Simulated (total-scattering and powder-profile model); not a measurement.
# Small-angle scattering by a nanoparticle of BAs

A sphere 2 nm across, with 293 atoms, was cut from crystalline BAs, and its scattering of neutrons was summed over all pairs of atoms. It lies in vacuum.

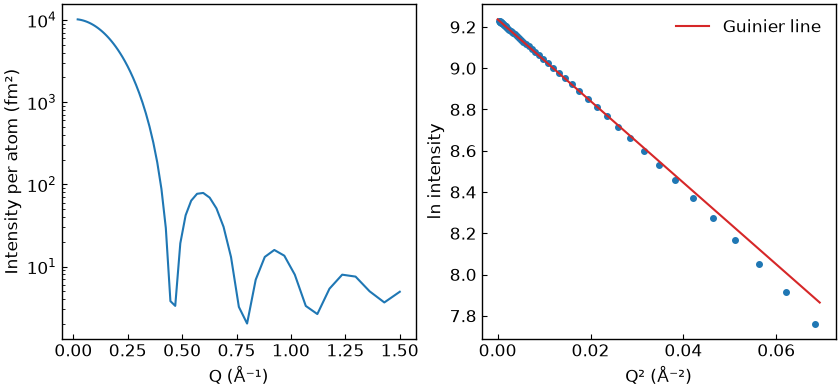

At small Q the intensity follows exp(−Q²R_g²/3). The slope of ln I against Q² is −19.8 Å², so R_g = √(3 × 19.8) = 7.7 Å; the atoms' positions give 7.6 Å. For a smooth sphere R_g = √(3/5) R, 7.7 Å for the radius of 10 Å. The first minimum, at 0.46 Å⁻¹, tells the size too: a sphere has it where QR = 4.49, so R = 9.8 Å.

Unless a measurement is named, the values are calculated.

Measured cost of a run of the study that this comes from (pymatgen, X-ray powder pattern, BAs): 1.1 s on 1 thread of AMD EPYC 9R45 (Zen 5), shared host.
